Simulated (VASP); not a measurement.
# What spin-orbit coupling changes in LaAlGe, part 2 of 4

What does spin-orbit coupling change in LaAlGe, and what does it cost? All runs use LDA. Left out of this account: 1 further run (fields: a reference on another mesh). The start is a cell from a database of measured crystal structures.

VASP 6.6.1, plane waves and PAW; the level of theory is named at each step.

Still holding for the runs below: The k-mesh is coarse for a metal.

So far. Step 2 (Bands along the symmetry lines (LDA)): There is no gap at this level.

## (3) Band structure (LDA + SOC)

This step: LDA, spin-orbit coupling; plane waves and PAW (La, Al, Ge_d) (VASP 6.6.1).

Levels along the symmetry lines show where the bands peak and cross; KPOINTS_OPT computes them in the converged potential. Spin-orbit coupling needs spinors and the noncollinear program, where each band holds one electron.

Input file INCAR:

```
SYSTEM = LaAlGe
PREC = Accurate
ENCUT = 410
EDIFF = 1E-06
NELM = 100
ISMEAR = -1
SIGMA = 0.05
LREAL = .FALSE.
ALGO = Normal
GGA = CA
LNONCOLLINEAR = .TRUE.
MAGMOM = 0 0 0 0 0 0 0 0 0 0 0 0 0 0 0 0 0 0
NBANDS = 68
GGA_COMPAT = .FALSE.
LASPH = .TRUE.
LSORBIT = .TRUE.
LMAXMIX = 6
LORBIT = 11
LWAVE = .FALSE.
LCHARG = .FALSE.
KPAR = 4
```

Input file POSCAR:

```
LaAlGe
1.0
    0.0000000000     -4.3360000000      0.0000000000
   -4.3360000000      0.0000000000      0.0000000000
    2.1680000000     -2.1680000000     -7.4140000000
La Al Ge
2 2 2
Direct
    0.0000000000      0.0000000000      0.0000000000
    0.7500000000      0.7500000000      0.5000000000
    0.5823000000      0.4177000000      0.8354000000
    0.3323000000      0.1677000000      0.3354000000
    0.4160000000      0.5840000000      0.1680000000
    0.1660000000      0.3340000000      0.6680000000
```

Input file KPOINTS:

```
Automatic mesh
0
Gamma
6 6 6
0 0 0
```

Input file KPOINTS_OPT:

```
Line mode
16
Line-mode
Reciprocal
  0.00000000   0.00000000   0.00000000 GAMMA
  0.50000000  -0.50000000   0.50000000 X

  0.50000000  -0.50000000   0.50000000 X
  0.54275465  -0.45724535   0.50000000 Y

  0.54275465  -0.45724535   0.50000000 Y
  0.54275465   0.00000000   0.27137733 S

  0.54275465   0.00000000   0.27137733 S
  0.00000000   0.00000000   0.00000000 GAMMA

  0.00000000   0.00000000   0.00000000 GAMMA
  0.00000000   0.00000000  -0.50000000 Z

  0.00000000   0.00000000  -0.50000000 Z
  0.45724535   0.00000000  -0.27137733 S1

  0.45724535   0.00000000  -0.27137733 S1
  0.50000000   0.00000000   0.00000000 N

  0.50000000   0.00000000   0.00000000 N
  0.50000000  -0.50000000   0.25000000 P

  0.50000000  -0.50000000   0.25000000 P
  0.45724535  -0.45724535  -0.04275465 Y1

  0.45724535  -0.45724535  -0.04275465 Y1
  0.00000000   0.00000000  -0.50000000 Z

  0.50000000  -0.50000000   0.50000000 X
  0.50000000  -0.50000000   0.25000000 P
```

PAW data sets: La, Al and Ge_d (LDA family, release 64).

Run with:

```
$ mpirun -np 4 vasp_ncl
```

Output:

```text
[... set-up lines as in an earlier step ...]
 entering main loop
       N       E                     dE             d eps       ncg     rms          rms(c)
DAV:   1     0.656857174173E+03    0.65686E+03   -0.18795E+04  6704   0.263E+03
DAV:   2     0.185614292687E+03   -0.47124E+03   -0.43712E+03  7888   0.651E+02
DAV:   3    -0.633356529695E+01   -0.19195E+03   -0.18783E+03 10104   0.302E+02
DAV:   4    -0.324899183836E+02   -0.26156E+02   -0.25380E+02 10876   0.128E+02
DAV:   5    -0.347694222810E+02   -0.22795E+01   -0.22294E+01 12024   0.412E+01    0.608E+00
DAV:   6    -0.349530564622E+02   -0.18363E+00   -0.39677E+00 13016   0.151E+01    0.314E+00
DAV:   7    -0.349633261052E+02   -0.10270E-01   -0.94142E-01 11832   0.772E+00    0.719E-01
DAV:   8    -0.349815587833E+02   -0.18233E-01   -0.24584E-01 12992   0.338E+00    0.362E-01
DAV:   9    -0.349876851950E+02   -0.61264E-02   -0.69866E-02 12976   0.180E+00    0.253E-01
DAV:  10    -0.349896434821E+02   -0.19583E-02   -0.20766E-02 13048   0.875E-01    0.123E-01
DAV:  11    -0.349901812985E+02   -0.53782E-03   -0.61422E-03 12128   0.509E-01    0.184E-02
DAV:  12    -0.349903706798E+02   -0.18938E-03   -0.18886E-03 12992   0.232E-01    0.213E-02
DAV:  13    -0.349904244511E+02   -0.53771E-04   -0.55897E-04 12040   0.128E-01    0.145E-02
DAV:  14    -0.349904404515E+02   -0.16000E-04   -0.17883E-04 10184   0.792E-02    0.115E-02
DAV:  15    -0.349904449774E+02   -0.45259E-05   -0.50452E-05  8384   0.412E-02    0.292E-03
DAV:  16    -0.349904465627E+02   -0.15853E-05   -0.15707E-05  6176   0.212E-02    0.427E-03
DAV:  17    -0.349904469766E+02   -0.41386E-06   -0.49635E-06  6232   0.173E-02
   1 F= -.34990447E+02 E0= -.34983826E+02  d E =-.132428E-01  mag=    -0.0000    -0.0000    -0.0000
 Start KPOINTS_OPT (optional k-point list driver)
k-point batch [1-48\176]
       N       E                     dE             ncg
DAV:   1     0.108172880986E+05   -0.48862E+05     6724
DAV:   2    -0.120930587554E+05   -0.22910E+05     7816
DAV:   3    -0.212152353367E+05   -0.91222E+04    10088
DAV:   4    -0.224906844924E+05   -0.12754E+04    10816
DAV:   5    -0.225947466730E+05   -0.10406E+03    11768
DAV:   6    -0.226127176509E+05   -0.17971E+02    13032
DAV:   7    -0.226168267067E+05   -0.41091E+01    12848
DAV:   8    -0.226179880488E+05   -0.11613E+01    13016
DAV:   9    -0.226183304356E+05   -0.34239E+00    12864
DAV:  10    -0.226184347384E+05   -0.10430E+00    13024
DAV:  11    -0.226184661428E+05   -0.31404E-01    12984
DAV:  12    -0.226184756153E+05   -0.94724E-02    12952
DAV:  13    -0.226184784734E+05   -0.28582E-02    11040
DAV:  14    -0.226184793360E+05   -0.86251E-03     7528
DAV:  15    -0.226184795994E+05   -0.26340E-03     6224
DAV:  16    -0.226184796803E+05   -0.80898E-04     6144
DAV:  17    -0.226184797057E+05   -0.25459E-04     6104
DAV:  18    -0.226184797139E+05   -0.81776E-05     6072
DAV:  19    -0.226184797164E+05   -0.25233E-05     5720
DAV:  20    -0.226184797170E+05   -0.58280E-06     4968
[...]
k-point batch [145-176\176]
       N       E                     dE             ncg
DAV:   1     0.326750668365E+05   -0.32882E+05     4484
DAV:   2     0.174168699729E+05   -0.15258E+05     5208
DAV:   3     0.113720214291E+05   -0.60448E+04     6776
DAV:   4     0.105090522091E+05   -0.86297E+03     7164
DAV:   5     0.104424873339E+05   -0.66565E+02     7780
DAV:   6     0.104305221509E+05   -0.11965E+02     8608
DAV:   7     0.104278599108E+05   -0.26622E+01     8448
DAV:   8     0.104271408814E+05   -0.71903E+00     8584
DAV:   9     0.104269328783E+05   -0.20800E+00     8464
DAV:  10     0.104268691420E+05   -0.63736E-01     8616
DAV:  11     0.104268498162E+05   -0.19326E-01     8600
DAV:  12     0.104268439615E+05   -0.58547E-02     8544
DAV:  13     0.104268421851E+05   -0.17764E-02     6888
DAV:  14     0.104268416426E+05   -0.54250E-03     4960
DAV:  15     0.104268414749E+05   -0.16769E-03     4168
DAV:  16     0.104268414228E+05   -0.52095E-04     4096
DAV:  17     0.104268414065E+05   -0.16331E-04     4096
DAV:  18     0.104268414013E+05   -0.52226E-05     4096
DAV:  19     0.104268413998E+05   -0.14344E-05     3776
DAV:  20     0.104268413994E+05   -0.39501E-06     3376
```

Elapsed: 21 min, on 4 MPI ranks of Intel Xeon 6975P-C (Granite Rapids), shared host; peak memory 3.9 GiB.

From OUTCAR (step 3):

```text
 Found     48 irreducible k-points:

   k-points           NKPTS =     48   k-points in BZ     NKDIM =     48   number of bands    NBANDS=     68

   NELECT =      56.0000    total number of electrons

 E-fermi :   7.5961

 k-point     1 :       0.0000    0.0000    0.0000
  band No.  band energies     occupation
    ...
     52       6.1884      1.00000
     53       6.2681      1.00000
     54       6.2681      1.00000
     55       7.1156      0.99993
     56       7.1156      0.99993
     57       7.8126      0.01301
     58       7.8126      0.01301
     59       7.9295      0.00127
     60       7.9295      0.00127
     61       8.6518      0.00000
    ...

 k-point     2 :       0.1667    0.0000   -0.0000
  band No.  band energies     occupation
    ...
     52       6.2177      1.00000
     53       6.6256      1.00000
     54       6.6329      1.00000
     55       7.2324      0.99931
     56       7.2497      0.99902
     57       7.9167      0.00164
     58       7.9168      0.00164
     59       8.4112      0.00000
     60       8.4387      0.00000
     61       8.5709      0.00000
    ...

  Total       -2.7222216     -2.7222216     -3.4723852      0.0000000      0.0000000      0.0000000
  in kB      -31.2898100    -31.2898100    -39.9123542      0.0000000      0.0000000      0.0000000
  external PRESSURE =     -34.1639914 kB  Pullay stress =       0.0000000 kB

 POSITION                                       TOTAL-FORCE (eV/Angst)
 -----------------------------------------------------------------------------------
      0.00000      0.00000      0.00000        -0.000000      0.000000     -0.065387
     -2.16800     -4.33600     -3.70700        -0.000000      0.000000     -0.065387
     -0.00000     -4.33600     -6.19366         0.000000     -0.000000      0.068551
     -0.00000     -2.16800     -2.48666         0.000000     -0.000000      0.068551
     -2.16800     -2.16800     -1.24555         0.000000     -0.000000     -0.003164
     -0.00000     -2.16800     -4.95255         0.000000     -0.000000     -0.003164
 -----------------------------------------------------------------------------------
    total drift:                               -0.000029      0.000028      0.002302

  FREE ENERGIE OF THE ION-ELECTRON SYSTEM (eV)
  ---------------------------------------------------
  free  energy   TOTEN  =       -34.9904469766 eV

  energy  without entropy=      -34.9772042016  energy(sigma->0) =      -34.98382559

 Spin-Orbit-Coupling matrix elements
 Ion:    1  E_soc:     -0.6137496
 Ion:    2  E_soc:     -0.6137496
 Ion:    3  E_soc:     -0.0002877
 Ion:    4  E_soc:     -0.0002877
 Ion:    5  E_soc:     -0.0207372
 Ion:    6  E_soc:     -0.0207372

 total charge
# of ion       s       p       d       f       tot
--------------------------------------------------
    1        2.026   5.626   0.802   0.108   8.563
    2        2.026   5.626   0.802   0.108   8.563
    3        0.424   0.403   0.000   0.000   0.827
    4        0.424   0.403   0.000   0.000   0.827
    5        1.119   1.348  10.001   0.000  12.468
    6        1.119   1.348  10.001   0.000  12.468
--------------------------------------------------
tot          7.137  14.753  21.607   0.217  43.714

 magnetization (x)
# of ion       s       p       d       f       tot
--------------------------------------------------
    1        0.000   0.000   0.000   0.000   0.000
    2        0.000   0.000   0.000   0.000   0.000
    3        0.000   0.000   0.000   0.000   0.000
    4        0.000   0.000   0.000   0.000   0.000
    5        0.000   0.000   0.000   0.000   0.000
    6        0.000   0.000   0.000   0.000   0.000
--------------------------------------------------
tot          0.000   0.000   0.000   0.000   0.000

 magnetization (y)
# of ion       s       p       d       f       tot
--------------------------------------------------
    1        0.000   0.000   0.000   0.000   0.000
    2        0.000   0.000   0.000   0.000   0.000
    3        0.000   0.000   0.000   0.000   0.000
    4        0.000   0.000   0.000   0.000   0.000
    5        0.000   0.000   0.000   0.000   0.000
    6        0.000   0.000   0.000   0.000   0.000
--------------------------------------------------
tot          0.000   0.000   0.000   0.000   0.000

 magnetization (z)
# of ion       s       p       d       f       tot
--------------------------------------------------
    1        0.000   0.000   0.000   0.000   0.000
    2        0.000   0.000   0.000   0.000   0.000
    3        0.000   0.000   0.000   0.000   0.000
    4        0.000   0.000   0.000   0.000   0.000
    5        0.000   0.000   0.000   0.000   0.000
    6        0.000   0.000   0.000   0.000   0.000
--------------------------------------------------
tot          0.000   0.000   0.000   0.000   0.000

[... 7 parts as in an earlier step ...]

[... 6 further parts left out ...]
```

Numbers from this step:

* electronic steps: 17
* bands: 68
* irreducible k points: 48
* free energy (TOTEN): -34.99 eV
* energy at zero smearing: -34.98 eV
* Fermi energy: 7.596 eV
* pressure: -3.416 GPa

On-site spin-orbit energy by atom:

```tsv
atom	on-site spin-orbit energy (eV)
La1	-0.614
La2	-0.614
Al3	0.000
Al4	0.000
Ge5	-0.021
Ge6	-0.021
```

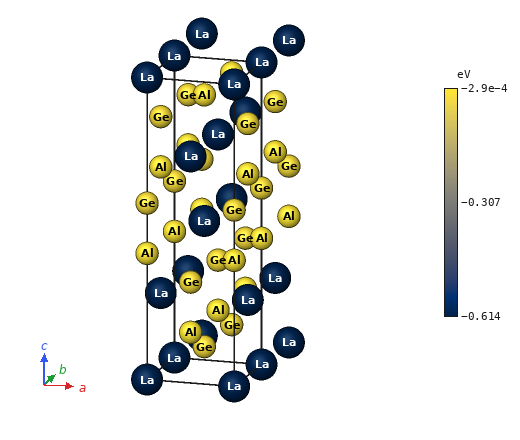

Atoms coloured by on-site spin-orbit energy. 1×2×1 conventional cells are drawn. Some periodic images of atoms are drawn too.

Electronic bands along the path, in eV, zero at the Fermi level; # counts the bands kept:

```tsv
point	#15	#16	#17	#18	#19	#20	#21	#22
Γ	-1.33	-1.33	-0.48	-0.48	0.22	0.22	0.33	0.33
X	-1.11	-1.11	-1.05	-1.05	1.01	1.01	1.03	1.03
Y	-1.11	-1.11	-1.05	-1.05	0.98	0.98	1.00	1.00
S	-1.32	-1.32	-0.10	-0.08	0.10	0.14	0.65	0.66
Γ	-1.33	-1.33	-0.48	-0.48	0.22	0.22	0.33	0.33
Z	-1.37	-1.37	-1.37	-1.37	1.04	1.04	1.04	1.04
S1	-1.32	-1.32	-0.10	-0.08	0.10	0.14	0.65	0.66
N	-0.92	-0.92	-0.35	-0.35	0.19	0.19	0.41	0.41
P	-1.12	-1.12	-1.08	-1.00	0.94	0.96	1.02	1.02
Y1	-1.11	-1.11	-1.05	-1.05	0.98	0.98	1.00	1.00
Z	-1.37	-1.37	-1.37	-1.37	1.04	1.04	1.04	1.04
jump to X	-1.11	-1.11	-1.05	-1.05	1.01	1.01	1.03	1.03
P	-1.12	-1.12	-1.08	-1.00	0.94	0.96	1.02	1.02
```

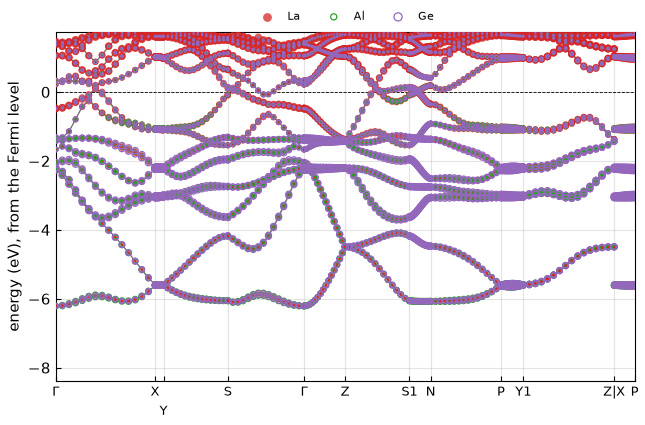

Electronic bands along the path; dots are coloured as in the legend, and their area grows with the weight.

Force by atom:

```tsv
atom	x (eV/Å)	y (eV/Å)	z (eV/Å)	size
La1	0.0000	0.0000	-0.0654	0.0654
La2	0.0000	0.0000	-0.0654	0.0654
Al3	0.0000	0.0000	0.0686	0.0686
Al4	0.0000	0.0000	0.0686	0.0686
Ge5	0.0000	0.0000	-0.0032	0.0032
Ge6	0.0000	0.0000	-0.0032	0.0032
```

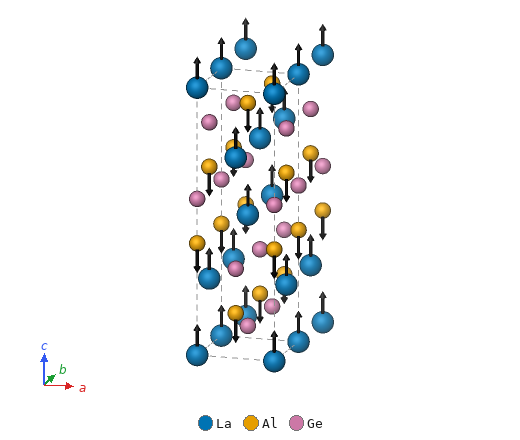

Force as arrows, the longest 0.0686 eV/Å. 1×2×1 conventional cells are drawn. Some periodic images of atoms are drawn too.

There is no gap at this level. Without the coupling there was no gap either. The run took 6.8 times the core time, with 68 spinor bands against 44.

[end of part 2 of 4]

[Lines on the potential files, build, host, timing and source positions are cut from VASP's logs without a mark.]

[Logs are printed without paths, hosts, clocks, repeated set-up lines and the standing remarks that a program may print on its own settings, such as how far it seeks lower states.]

[Hosts, paths, dates, database ids (printed as entryN), source tags and the programs' standing remarks are cut or masked in the printed files.]

[A measured line is paired with the nearest computed mode of its activity, which favours agreement.]

[In band tables of VASP the shares of atoms and orbitals are scaled to a sum of 1 inside the atoms' spheres.]
